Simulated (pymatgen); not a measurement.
# What a change of the lattice constants does to the lines of CrCl₃

CrCl₃ in the triclinic space group P1̄, a = 5.996 Å, b = 5.996 Å, c = 6.290 Å, α = 98.6°, β = 98.7° and γ = 120.0° (computed by DFT). Kinematic patterns for Cu Kα radiation (1.5418 Å), computed for this cell and for copies with all axes scaled by −1.0 % and +1.0 %.

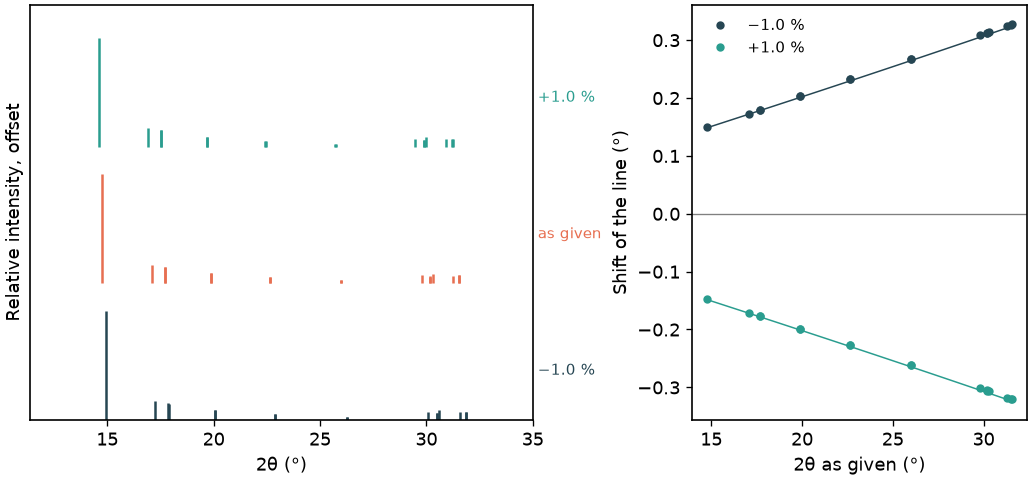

When every axis shrinks by 1.0 %, (001) at 14.77° moves by 0.15° and (12̄1) at 31.55° by 0.33°. Differentiating Bragg's law gives Δ(2θ) = −2 tan θ · Δd/d (the curves on the right), so the same strain shifts lines at high angles most. That's why lattice constants are best taken from them. The run says nothing on whether this crystal structure is the stable one.

Measured cost of the runs behind these results (pymatgen, X-ray powder pattern, CrCl3): 3 runs, 1.5 s each, on 1 thread of Arm Neoverse V1, shared host.
